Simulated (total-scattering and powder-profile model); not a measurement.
# How small crystallites broaden the lines of CsGeBr₃

CsGeBr₃ (space group Cm, No. 8), a = 8.157 Å, b = 8.215 Å, c = 5.728 Å and β = 92.6° (computed by DFT). The lines were simulated for Cu Kα₁ and Kα₂ radiation with everything equal but the crystallites: large ones, ones of 50 nm and 20 nm, and ones with a microstrain of 0.4 %. The left panel shows the shape that the simulation gives one line, without its neighbours; the right one shows the widths of all lines. All widths are those of the Kα₁ line alone; the Kα₂ line beside it widens the peak that is measured.

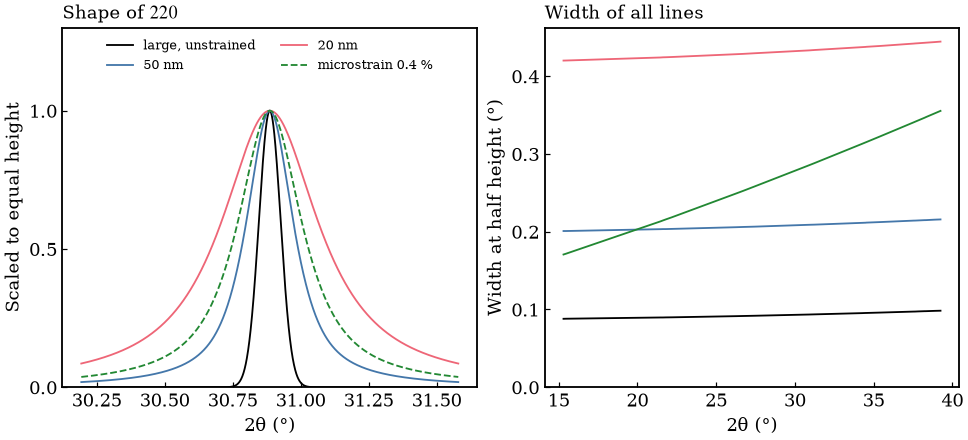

(220) at 30.9° is 0.093° wide for large, unstrained crystallites, which is the instrument's share, and 0.433° for crystallites of 20 nm. Scherrer's formula D = 0.9λ/(β cos θ), with the difference of 0.340° as β, gives 24 nm against the 20 nm put in; the two widths don't simply add, since the instrument's part is Gaussian and that of the size Lorentzian. Microstrain, a spread of the lattice constants, broadens lines by 4ε tan θ and so acts most at high angles (0.171° to 0.355° wide over this range at 0.4 %), while the size broadens them by 1/cos θ, nearly evenly at low angles. That difference tells the two apart. The run says nothing on whether this crystal structure is the stable one.
